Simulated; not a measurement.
# Single-point calculation, with input and output: BH₃Se

The run: single-point calculation of BH₃Se. Method and program: RHF-CCSD(T), frozen core/def2-TZVPP.

The geometry comes from this level: PBE0-D4/def2-TZVP.

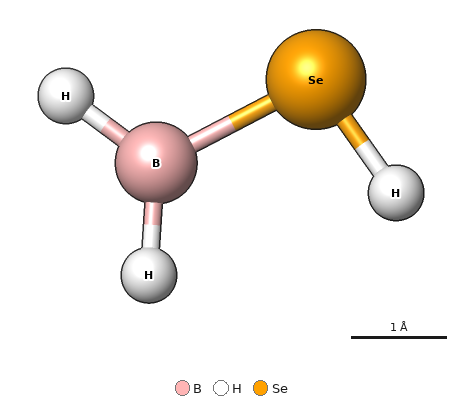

*The structure as given in the input (ball-and-stick view, seen on its broad side).*

Bond lengths as drawn: B–H 1.19 Å, B–Se 1.90 Å and H–Se 1.47 Å.

**Input**
```yaml
crystal:
  periodic: [false, false, false]
  atoms:
    - {symbol: B, position_ang: [-0.181538, -0.832213, 0.169644]}
    - {symbol: H, position_ang: [0.854384, -1.303953, -0.173926]}
    - {symbol: H, position_ang: [-1.208143, -1.027055, -0.401550]}
    - {symbol: Se, position_ang: [-0.286152, 0.296545, 1.692665]}
    - {symbol: H, position_ang: [1.136167, 0.260464, 2.062382]}
basis:
  gaussian: {orbitals: def2-TZVPP}
correlation: {method: ccsd_t}
```

Machine: 4 threads of Intel Xeon @ 2.50GHz, 180 GiB of memory available, shared host.

Command:
```bash
dft run in.yaml --threads 4 --pin off --events-out ev --progress --plain --max-ram 9574MiB
```

**Log**
```
Functional definition: HF
  name "HF"
  cite "Fock, Z. Phys. 61, 126 (1930) doi:10.1007/BF01340294"
  parent pbe
  exchange = exact_x
  correlation = 0
742 factors; integrals over basis functions are off by at most 9.9e-4 eV
mean field evaluation 1: about -66021.7623 eV, gradient 1.3e1 eV
mean field evaluation 2: about -66021.8567 eV, gradient 1.3e1 eV
mean field evaluation 4: about -66022.6866 eV, gradient 1.5e0 eV
mean field evaluation 8: about -66022.6973 eV, gradient 3.1e-3 eV
mean field evaluation 16: about -66022.6835 eV, gradient 1.7e0 eV
mean field -66022.69734387 eV, -2426.2893755956 hartree, gradient 2.6e-6 eV, S^2 0.000000; 0 other end points of the search recorded, 0 dependent functions left out
10 core orbitals not correlated: weight in the atoms' cores, before any rotation towards them, 1.000 or more for the frozen orbitals, at most 0.000 for the correlated occupied ones
reference -66022.69734387 eV, -2426.2893755956 hartree; 11, 11 occupied and 100, 100 virtual orbitals, 742 factors
second order -10.43897685 eV of doubles, -0.00000000 eV of singles
cycle   1  -10.71249001 eV  change   -2.7e-1 eV  update   7.5e-2
cycle   2  -11.03343590 eV  change   -3.2e-1 eV  update   2.3e-2
cycle   3  -11.07557666 eV  change   -4.2e-2 eV  update   1.3e-2
cycle   4  -11.06436240 eV  change    1.1e-2 eV  update   5.1e-3
cycle   5  -11.06580574 eV  change   -1.4e-3 eV  update   2.4e-3
cycle   6  -11.06526240 eV  change    5.4e-4 eV  update   6.2e-4
cycle   7  -11.06535680 eV  change   -9.4e-5 eV  update   1.4e-4
cycle   8  -11.06541972 eV  change   -6.3e-5 eV  update   4.2e-5
cycle   9  -11.06541379 eV  change    5.9e-6 eV  update   1.1e-5
```

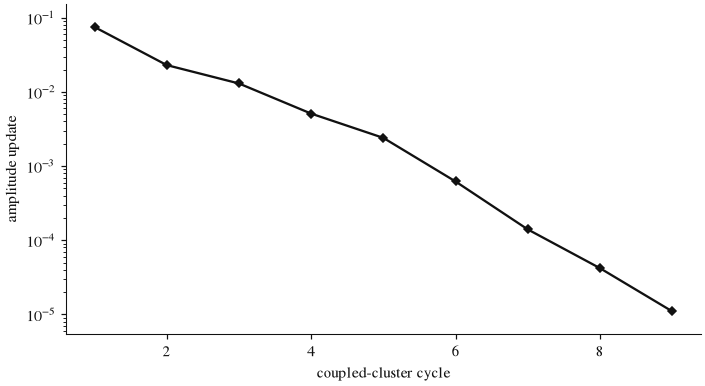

*Convergence of the coupled-cluster equations: amplitude update against the coupled-cluster cycle.*

The residual falls at every step.

```
perturbative correction -0.40456267 eV, -0.0148674041 hartree
Total energy: -66034.16732034 eV, -2426.7108894562 hartree
```

**Key numbers**

- outcome: converged
- total energy: −66034.1673 eV
- mean-field energy: −66022.6973 eV
- CCSD correlation: −11.0654 eV
- (T) correction: −0.4046 eV
- T1 diagnostic: 0.013
- SCF solution under orbital rotations: stable
- wall time: 12 s (CPU time 28 s)
- peak memory: 0.54 GiB
